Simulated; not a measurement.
# Al2O3 (R-3c):H_i (+1), local modes and isotope shifts

Aim: the vibrational modes that H_i brings to Al2O3 (R-3c) at charge +1. Model: a cell of 80 host atoms with 1 H put in, relaxed beforehand.

Calculated with an electronic-structure code; plane-wave PAW DFT, LDA; finite-displacement force constants among the atoms nearest to a defect, the others at rest.

**1. Set-up**

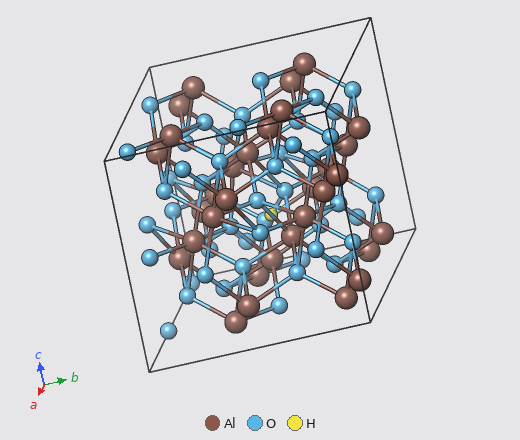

The cell as given, slightly off an axis (aluminium brown, oxygen blue, hydrogen yellow). Bonds to atoms that aren't drawn are left out.

The cell holds 81 atoms: 32 Al, 48 O and 1 H. Cell: a = 10.183 Å, b = 10.183 Å, c = 10.183 Å, α = 55.3°, β = 55.3°, γ = 55.3°. It derives from Al2O3 (space group R-3c). Nearest the centre at fractional (0.731, 0.199, 0.496): O49 at 1.02 Å, H81 at 1.44 Å, Al54 at 1.54 Å, Al41 at 1.72 Å, O80 at 1.81 Å, O58 at 1.83 Å, O46 at 2.24 Å, Al53 at 2.26 Å. The cell carries charge +1.

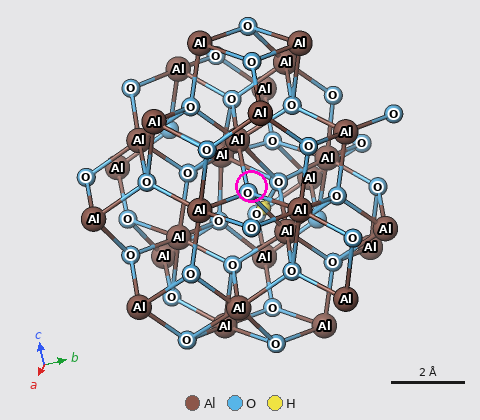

The atoms within 5 Å of the centre. A ring marks the centre wherever it is empty.

The cell's shortest repeat is 9.5 Å.

**2. Vibrational modes, charge +1**

Forces under small displacements give the force constants. A mode that lives on the defect needs only the atoms around it, at up to six displacements each.

The 6 atoms nearest to the defect's light atom are displaced in turn, the others stay at rest.

Input file phon.qp1/input.yaml:

```yaml
crystal:
  lattice:
    - [4.72924171, 2.73042897, 8.59454117]
    - [-4.72924171, 2.73042897, 8.59454117]
    - [0.0, -5.46085795, 8.59454117]
  atoms:
    - { symbol: Al, position: [0.32384736053, 0.32267890126, 0.32461125833] }
    - { symbol: Al, position: [0.41663442385, 0.43311405395, 0.42466223989] }
[... 1 atom line left out ...]
    - { symbol: Al, position: [0.18005308188, 0.17418073574, 0.17629074182] }
    - { symbol: O, position: [0.22288893779, 0.02771141565, 0.37672830541] }
[... 1 atom line left out ...]
    - { symbol: O, position: [0.03416277313, 0.37429081631, 0.22254128454] }
[... 3 atom lines left out ...]
    - { symbol: Al, position: [0.32480757954, 0.32357079397, 0.82406661155] }
[... 1 atom line left out ...]
    - { symbol: Al, position: [0.07530370989, 0.07291145513, 0.57585624656] }
[... 2 atom lines left out ...]
    - { symbol: O, position: [0.47436277599, 0.12404188472, 0.77676202516] }
[... 1 atom line left out ...]
    - { symbol: O, position: [0.37622090256, 0.22131800196, 0.53060812678] }
[... 1 atom line left out ...]
    - { symbol: O, position: [0.27940935339, 0.47129161216, 0.62537552657] }
[... 5 atom lines left out ...]
    - { symbol: O, position: [0.47206675541, 0.62493319711, 0.27956552493] }
[... 2 atom lines left out ...]
    - { symbol: O, position: [0.1254748661, 0.77758627412, 0.47399429076] }
[... 7 atom lines left out ...]
    - { symbol: O, position: [0.02822596716, 0.87469957769, 0.72334199727] }
[... 3 atom lines left out ...]
    - { symbol: Al, position: [0.8379613311, 0.33186582344, 0.31783741299] }
    - { symbol: Al, position: [0.92888035183, 0.42725125937, 0.42951216527] }
[... 1 atom line left out ...]
    - { symbol: Al, position: [0.67472369963, 0.17646049782, 0.17350212021] }
    - { symbol: O, position: [0.71689072149, 0.03976390288, 0.37837393079] }
    - { symbol: O, position: [0.97076575526, 0.12751257088, 0.2805315152] }
    - { symbol: O, position: [0.52783000912, 0.37490930662, 0.22308250476] }
    - { symbol: O, position: [0.8743288277, 0.22161317907, 0.03065414063] }
    - { symbol: O, position: [0.63268994679, 0.28288243183, 0.45264062778] }
    - { symbol: O, position: [0.78053944281, 0.47223328523, 0.12593229149] }
[... 2 atom lines left out ...]
    - { symbol: Al, position: [0.56458664659, 0.06108867758, 0.59083928356] }
    - { symbol: Al, position: [0.68152986463, 0.16961388274, 0.68249730524] }
    - { symbol: O, position: [0.72348875201, 0.02502960984, 0.87902598758] }
[... 1 atom line left out ...]
    - { symbol: O, position: [0.53162726595, 0.37209875743, 0.71727858816] }
    - { symbol: O, position: [0.87534280425, 0.22261544511, 0.52887063293] }
[... 1 atom line left out ...]
    - { symbol: O, position: [0.77882352497, 0.4715719401, 0.62698339822] }
[... 1 atom line left out ...]
    - { symbol: Al, position: [0.92792009732, 0.92608483557, 0.42838710897] }
[... 1 atom line left out ...]
    - { symbol: Al, position: [0.67632029805, 0.67696643154, 0.17691788051] }
    - { symbol: O, position: [0.72498694298, 0.52853160397, 0.37508786816] }
[... 5 atom lines left out ...]
    - { symbol: Al, position: [0.8255641388, 0.82151243179, 0.82672532084] }
[... 1 atom line left out ...]
    - { symbol: Al, position: [0.57488721366, 0.57305013016, 0.57492370571] }
[... 3 atom lines left out ...]
    - { symbol: O, position: [0.52676711022, 0.86747818757, 0.72977052662] }
[... 2 atom lines left out ...]
    - { symbol: O, position: [0.77550108057, 0.97412179469, 0.62689689934] }
    - { symbol: H, position: [0.68354924055, 0.2164195269, 0.37716543198] }
  host:
    repeats: [2, 2, 2]
    atoms:
      - { symbol: Al, position: [0.6479746, 0.6479746, 0.6479746] }
      - { symbol: Al, position: [0.8520254, 0.8520254, 0.8520254] }
      # ... 8 more atoms of the perfect host
total_charge: 1
basis:
  ecutwfc: 420
  xc_grid: 2
hamiltonian:
  xc: lda
kpoints:
  mp_grid: { grid: [1, 1, 1] }
scf:
  occupations: { method: fermi_dirac, width: 0.01 }
  max_iter: 60
output: {}
checkpoint:
  read: "../qp1.relax_smeared.run"
  write: "../phon.qp1.run"
  compress: false
  write_wavefunctions: false
  write_every: 100000
phonons:
  supercell: [1, 1, 1]
  displaced_sites: [40, 44, 46, 48, 52, 80]
```

On the command line:

```console
$ dft run input.yaml --threads 4 --pin off --max-ram 7536MiB --backend cpu --events-out ev --progress --plain --runs-dir out
```

Numbers of over 12 decimals in the logs are rounded to 6 here.

Output:

```text
[... repeated set-up lines and file paths are left out, and long positions are rounded to six places ...]
Engine: dft, x86_64-unknown-linux-gnu
Pseudopotentials: kind: paw
Pseudopotential: Al, paw, valence charge 3, recommended cutoff 420 eV (normal), Al.paw
Pseudopotential: O, paw, valence charge 6, recommended cutoff 420 eV (normal), O.paw
Pseudopotential: H, paw, valence charge 1, recommended cutoff 420 eV (normal), H.paw
Functional definition: SPW92
  exchange = slater_x
  correlation = pw_c
Crystal: 81 atoms, lattice volume = 665.881 Å³
Basis set: ecut = 420 eV, 12965 PW (Γ), exchange–correlation on 144×144×144 points (8 copies of the dense FFT grid, shifted against one another)
Bands: 273, of which v1, the nominal top of the filled ones, is band 192 counted from 1 (191 counted from 0)
Symmetry: 1 space group operations
k-points: 1
Non-local potential: Al, projectors of the file, l = 0: 2, l = 1: 2, l = 2: 1
Non-local potential: O, projectors of the file, l = 0: 2, l = 1: 2, l = 2: 1
Non-local potential: H, projectors of the file, l = 0: 2, l = 1: 1
PAW form: soft (Blöchl's): semilocal exchange-correlation on the pseudo side does not see the compensation charge
PAW frozen core: Al, regenerated for the run's functional, and the local potential with it (the file was generated under x = pbe(κ = 0.804, μ = 0.219515), c = pbe(β = 0.066725))
PAW frozen core: O, regenerated for the run's functional, and the local potential with it (the file was generated under x = pbe(κ = 0.804, μ = 0.219515), c = pbe(β = 0.066725))
PAW one-centre angular grid: Al, 110 points (default); XC on 64 Gauss nodes
PAW one-centre angular grid: O, 110 points (default); XC on 64 Gauss nodes
PAW one-centre angular grid: H, 110 points (default); XC on 64 Gauss nodes
Initial density: read from a saved state, or passed on in memory by an earlier SCF of this step, an earlier step, the calling program or the single point that the run made first
Initial wavefunctions: those read from a saved state, or passed on in memory by an earlier step or the calling program
Functional: x = slater, c = lda
iter 1 solved again at ethr=4.29e-12 eV; its pass at ethr=3.10e-3 eV (dr2=1.65e-8 eV) is discarded
SCF iter   1: F=—  HF=-43223.371502 eV  |F-HF|=—  |Δ(HF+E_count)|=         —  Δρ=1.73e-6  dr2=1.63e-8  ethr=4.29e-12  ⟨swp⟩=2.0  Hψ=759  notcnv=0
preconditioner: auto → Resta (q_TF=auto, 2.489 Å⁻¹)  ε∞=3.6  [insulator: Δε(μ)=6.347 eV  Ē_g=17.590 eV  σ=0.010 eV  W_gap=1.00  n_scr=174 (ndim 8)  ℏωp=28.2 eV  f_vac=0.000  D(μ)=0.00/eV (n_scr^D=0)  ε∞_Penn≈3.6]
SCF iter   2: F=—  HF=-43223.371502 eV  |F-HF|=—  |Δ(HF+E_count)|=   4.02e-9  Δρ=5.74e-7  dr2=2.38e-9  ethr=4.24e-12  ⟨swp⟩=2.0  Hψ=465  notcnv=0
SCF iter   3: F=—  HF=-43223.371502 eV  |F-HF|=—  |Δ(HF+E_count)|=  4.66e-10  Δρ=3.21e-7  dr2=9.02e-10  ethr=1.00e-12  ⟨swp⟩=1.0  Hψ=273  notcnv=0
SCF iter   4: F=—  HF=-43223.371502 eV  |F-HF|=—  |Δ(HF+E_count)|=  2.76e-10  Δρ=1.11e-7  dr2=6.54e-11  ethr=1.00e-12  ⟨swp⟩=1.0  Hψ=273  notcnv=0
SCF iter   5: F=-43223.371502 eV  HF=-43223.371502 eV  |F-HF|=2.18e-11  |Δ(HF+E_count)|=  2.18e-11  Δρ=2.40e-8  dr2=2.62e-12  ethr=1.00e-12  ⟨swp⟩=4.0  Hψ=730  notcnv=0
SCF 1 converged in 5 iterations: F = -43223.371502 eV  dr2 = 2.62e-12
[...]
SCF 2 converged in 8 iterations: F = -43223.371443 eV  dr2 = 1.93e-12
[...]
SCF 3 converged in 4 iterations: F = -43223.371442 eV  dr2 = 6.95e-13
[...]
SCF 4 converged in 8 iterations: F = -43223.371442 eV  dr2 = 2.12e-12
[...]
SCF 5 converged in 4 iterations: F = -43223.371442 eV  dr2 = 7.55e-13
[...]
SCF 6 converged in 8 iterations: F = -43223.371450 eV  dr2 = 2.33e-12
[...]
SCF 7 converged in 4 iterations: F = -43223.371446 eV  dr2 = 7.02e-13
[...]
SCF 8 converged in 8 iterations: F = -43223.371432 eV  dr2 = 1.91e-12
[...]
SCF 9 converged in 4 iterations: F = -43223.371440 eV  dr2 = 9.75e-13
[...]
SCF 10 converged in 8 iterations: F = -43223.371428 eV  dr2 = 2.02e-12
[...]
SCF 11 converged in 4 iterations: F = -43223.371396 eV  dr2 = 7.79e-13
[...]
SCF 12 converged in 8 iterations: F = -43223.371446 eV  dr2 = 1.36e-12
[...]
SCF 13 converged in 3 iterations: F = -43223.371443 eV  dr2 = 3.41e-12
[...]
SCF 14 converged in 8 iterations: F = -43223.371430 eV  dr2 = 2.73e-12
[...]
SCF 33 converged in 4 iterations: F = -43223.371432 eV  dr2 = 6.85e-13
[...]
SCF 34 converged in 8 iterations: F = -43223.371438 eV  dr2 = 2.14e-12
[...]
SCF 35 converged in 3 iterations: F = -43223.371430 eV  dr2 = 6.12e-12
[...]
SCF 36 converged in 8 iterations: F = -43223.371420 eV  dr2 = 2.24e-12
[...]
SCF 37 converged in 3 iterations: F = -43223.371423 eV  dr2 = 4.10e-12
SCF converged after 5 iterations
Free energy (F): -43223.371502 eV
Harris-Foulkes:  -43223.371502 eV  (|F-HF|=2.18e-11)
Internal energy: -43223.371502 eV  (E = F + TS)
E sigma→0 (E₀):  -43223.371502 eV
Fermi energy:    10.881614 eV
--- Per-component energies (eV) ---
  E_band       = 497.683356
  E_kinetic    = 9447.650982
  E_local      = -15679.977342  (includes V_loc(G=0)·N_el)
  E_nonlocal   = 2714.804791
  E_hartree    = 5751.559519
  E_xc         = -4841.472038
  E_vxc        = -5547.225162  (∫ρ·V_xc dr)
  E_paw        = -21289.161334  (= ΣΔE_a)
  E_vpaw       = -1940.812095  (= ΣTr[D̂ρ^β])
  E_aug_tail   = 0.123153  (compensation charges beyond the density's cutoff)
  E_ewald      = -19333.334393
  E_core_change = 6.435160  (= ΣΔE_core)
  E_smearing   = -0.000000  (= −TS)
  E_closure    = -0.000000  (closes the sum)
  E_deformation_potential = 19.160220  (in the stress; not in F)
  Σ components = -43223.371502   (vs F -43223.371502, Δ=0.00e0)
--- Forces (eV/Å), atoms counted from 1 ---
  atom   1  Al     0.00153284     0.00023456     0.00132650
  atom   2  Al     0.00282593     0.00129097    -0.00246685
  [... 38 atoms left out ...]
  atom  41  Al    -0.00087326     0.00167998    -0.00050131
  [... 3 atoms left out ...]
  atom  45  O      0.00115175    -0.00161659    -0.00096765
  atom  46  O     -0.00052439     0.00005620     0.00076553
  [... 2 atoms left out ...]
  atom  49  O      0.00277180     0.00250218    -0.00230393
  [... 3 atoms left out ...]
  atom  53  Al    -0.00152781     0.00638419     0.00055874
  atom  54  Al    -0.00056187     0.00090893    -0.00141501
  [... 3 atoms left out ...]
  atom  58  O      0.00001054    -0.00095952     0.00036590
  [... 3 atoms left out ...]
  atom  62  Al    -0.00119384     0.00099684    -0.00110665
  [... 17 atoms left out ...]
  atom  80  O      0.00048740    -0.00057120     0.00055077
  atom  81  H     -0.00325572    -0.00938637     0.00083717
  max |Σ_I F_I| component: 1.70e-7 eV/Å
--- Band table (eV) ---
  k-point 0: bands = ["-12.0774", "-11.2728", "-10.4420", "-10.3661", [... 265 left out ...] "20.6591", "20.6900", "20.7460", "20.7597"]
--- Phonons: 36 displaced members + reference (amplitude 0.0025 Å, Σ member SCF iterations 212) ---
  symmetry images taken by strict's conditions (phonons.symmetry_images: auto; settled by no image being taken that strict refuses)
  force constants formed among 6 of 81 sites (Al 40, O 44, O 46, O 48, Al 52, H 80); the other 75 at rest. The modes move the named sites alone.
  the frequencies, the zero-point energy and the sums are of the block with the acoustic sum rule laid on its rows. Row sums over every site: 1.1e-4 eV/Å² at the most
  transpose residual: 2.0e-4 eV/Å²
  largest component of a force at the reference: 9.4e-3 eV/Å on a named site, 3.0e-3 eV/Å on a site at rest
  frequencies among the named sites at Γ of the cell (cm⁻¹): 351.34 379.49 398.72 404.29 436.11 458.44 465.52 478.79 482.79 505.82 535.15 561.42 604.52 638.43 658.16 961.35 1318.79 2768.62
  unstable modes among the named sites: 0
  frequencies as built, with no sum rule (cm⁻¹): 351.34 379.49 398.72 404.29 436.11 458.44 465.52 478.79 482.79 505.82 535.15 561.42 604.52 638.43 658.16 961.35 1318.80 2768.62
  zero-point energy: 0.769182 eV/cell   skipped modes (ω ≤ 0): 0
  not written: the harmonic force-constant file, the file of eigenvectors (these modes' are written with the force constants), the density of states and the dispersion, which are of every site
```

It took 43 s on 4 threads of AMD EPYC 9R45, shared host; peak memory 0.95 GiB; 2.6 min of CPU time.

Reading the cycles: dr2 is the Hartree energy of the density residual (eV), the measure of convergence; HF is the Harris–Foulkes estimate of the energy, which meets the free energy F at convergence.

Frequencies (cm⁻¹): 351, 379, 399, 404, 436, 458, 466, 479, 483, 506, 535, 561, 605, 638, 658, 961, 1319, 2769.

The highest modes, neighbours within 0.3 cm⁻¹ together, with the atoms that hold the largest share of the mass-weighted motion:

```csv
mode (cm⁻¹),modes,mostly on,share
2769,1,H81,0.94
1319,1,H81,0.96
961,1,H81,0.84
658,1,2 O atoms,0.89
638,1,3 O atoms,0.92
605,1,3 O atoms,0.52
561,1,O47,0.90
535,1,O45,0.71
506,1,3 O atoms,0.70
483,1,2 O atoms,0.56
479,1,Al41,0.83
466,1,Al41,0.66
```

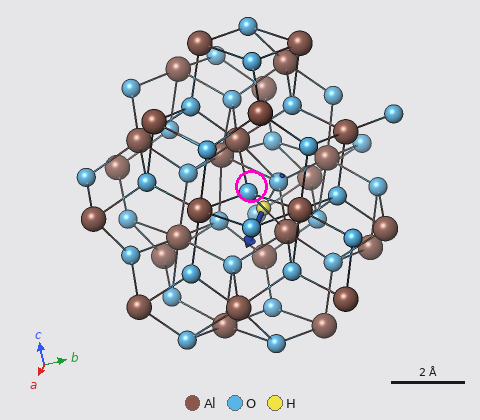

Displacements in the mode at 2769 cm⁻¹; arrows are exaggerated. A ring marks the centre wherever it is empty.

The same force constants with one atom's mass changed (harmonic; one of equivalent atoms and modes; a selection: the three modes with most weight on each atom were tried, and rows pass where the shift fits the atom's share). 0.113 u is the muon, whose zero-point motion makes the harmonic value poor.

```csv
atom,mass (u),new mass (u),mode (cm⁻¹),with the new mass (cm⁻¹),old over new
H81,1.008,0.113,2769,8034,0.345
H81,1.008,0.113,1319,3872,0.341
H81,1.008,2.014,2769,2018,1.372
H81,1.008,2.014,1319,953,1.384
H81,1.008,2.014,961,746,1.289
H81,1.008,3.016,2769,1698,1.630
H81,1.008,3.016,1319,800,1.648
O45,15.999,17.999,658,648,1.017
O45,15.999,17.999,535,515,1.038
O49,15.999,17.999,506,490,1.032
O49,15.999,17.999,380,373,1.019
O49,15.999,17.999,351,342,1.027
```

**3. Results**

- atoms displaced: 6
- highest modes: 2769, 1319, 961, 658 cm⁻¹
- highest mode lies on: H81, share 0.94

The highest mode among the displaced atoms lies at 2769 cm⁻¹, with a share of 0.94 on H81. More than 3 % above the host's highest zone-centre mode (899 cm⁻¹, from a linear-response run of the host's unit cell, which may be at another functional or a lower cutoff, so it is good to some per cent) lie 2769 cm⁻¹ (H81), 1319 cm⁻¹ (H81), 961 cm⁻¹ (H81). A mode above the host's spectrum can't spread into the crystal, and holding atoms can only lower the highest mode, so that one is local unless the host has higher modes off the zone centre. In the relaxed cell the nearest neighbours of H81 are O49 at 1.03 Å, O45 at 1.62 Å and Al53 at 1.99 Å. Deuterium moves the 2769 cm⁻¹ mode to 2018 cm⁻¹, a ratio of 1.372 against √2 = 1.414 for a hydrogen on a fixed wall. These values are harmonic: anharmonicity lowers a free stretch of hydrogen by some per cent, and for hydrogen in a short hydrogen bond or a bridge it is much larger. Limits: harmonic modes at zero temperature, the far atoms held, one cell of 81 atoms sampled at the zone centre, and LDA's own bond lengths, which move frequencies by a few per cent.

[Logs are printed without paths, hosts, clocks, repeated set-up lines and the standing remarks that a program may print on its own settings, such as how far it seeks lower states.]

[Hosts, paths, dates, database ids (printed as entryN), source tags and the programs' standing remarks are cut or masked in the printed files.]

[For some hosts the program warned that the k-mesh of the response run may be too coarse for force constants and the static dielectric constant; such warnings are not shown here.]
